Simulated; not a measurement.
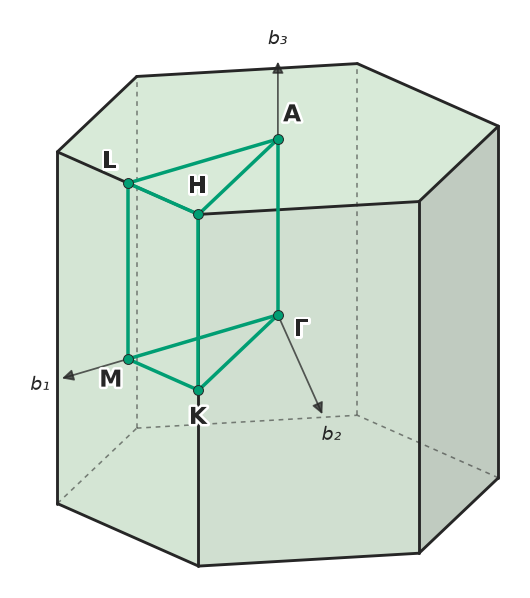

The figure shows the first Brillouin zone with its special points and a band path. Crystal: BIr, the input geometry of an electronic-structure calculation (not necessarily at equilibrium). Symmetry computed with spglib at a tolerance of 0.002 Å; standard conventional cell.

Labels and path follow the convention of Hinuma et al. (2017), as computed by seekpath; the arrows show the directions of the reciprocal primitive vectors b₁, b₂, b₃.

**Name the Bravais lattice of the crystal.**

A primitive hexagonal lattice (hP; extended symbol hP2). The zone is a hexagonal prism in its combinatorial type: 8 faces (6 with 4 edges, 2 with 6 edges), 18 edges, 12 vertices.

**Write the standard path through the labelled points.**

Γ–M–K–Γ–A–L–H–A | L–M | H–K

Time and hardware: the PBEsol single point behind this (18 atoms in its input) took 4.5 s of wall time on 4 threads of Arm Neoverse N1, with a peak memory of 0.6 GiB. The host was shared with other jobs. The program was a development build.
